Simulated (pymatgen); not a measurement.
# X-ray and neutron powder patterns of Rh₂Se₃

Rh₂Se₃ (space group Pbcn, No. 60), a = 8.959 Å, b = 6.335 Å and c = 6.469 Å (computed by DFT). The two patterns below are simulations from the same structure, for Cu Kα₁ radiation (1.5406 Å) and neutrons of 1.5402 Å (without magnetic scattering). The axis d doesn’t depend on the wavelength, so lines of the same planes stand at the same place.

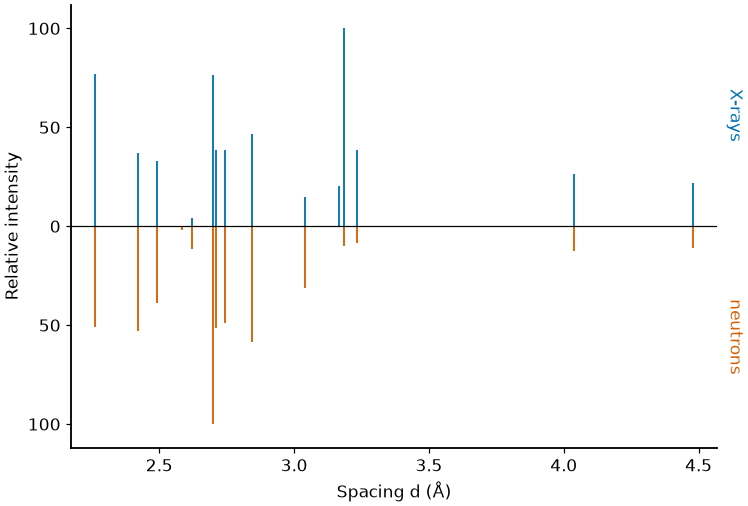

In the range that both cover, (211) (d = 3.184 Å) is the strongest line with X-rays and (310) (d = 2.701 Å) with neutrons. (211) goes from 100 % with X-rays to 10 % with neutrons. X-rays scatter from electrons, so Rh with 45 of them outweighs Se with 34, and the atoms' scattering falls off towards small d. Neutrons scatter from nuclei, without such a fall-off, and with scattering lengths that have nothing to do with the number of electrons: 5.9 fm for Rh and 8.0 fm for Se. The X-ray pattern was computed with the atoms at rest, the neutron pattern with B factors of 1.1 to 1.2 Å². Both patterns are scaled to their strongest line in the range shown, and some weak lines are left out. The structure is taken as given: this run doesn't tell whether it is the form that the compound takes at room conditions.

What the underlying runs cost (pymatgen, Rh2Se3), all on 1 thread of Arm Neoverse V1, shared host:

| run | wall time |
| --- | --- |
| X-ray powder pattern | 1.4 s |
| neutron powder pattern | 1.4 s |
